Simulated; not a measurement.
# Ga₂S₃: crystal structure

Ga₂S₃ in the monoclinic space group Cc; a = 11.123 Å, b = 6.394 Å, c = 7.004 Å and β = 121.0°. Cell and atoms were relaxed with PBEsol.

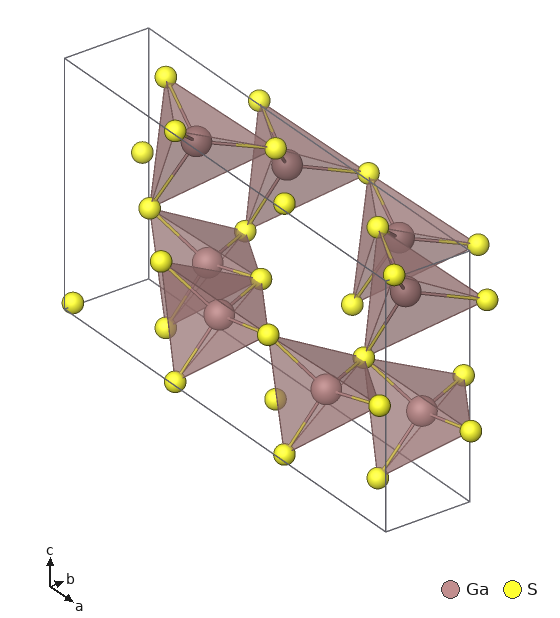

The Ga atoms sit inside the shaded polyhedra. The frame is the conventional cell. Atoms beyond the cell are drawn where they complete the neighbours of those inside.

Around each Ga lie four S, at the corners of a tetrahedron, 2.20–2.33 Å away. The GaS₄ tetrahedra share corners with one another. Taken together, the bonds run through the whole crystal in three dimensions.

The conventional cell holds 4 formula units in 427.0 Å³, which makes a density of 3.67 g/cm³.

The run (cell relaxation, PBEsol, Ga2S3, 10 atoms, k-mesh 5×5×5, cutoff 420 eV) took 30 s on 8 threads of AMD EPYC 7B13 (Zen 3), shared host.
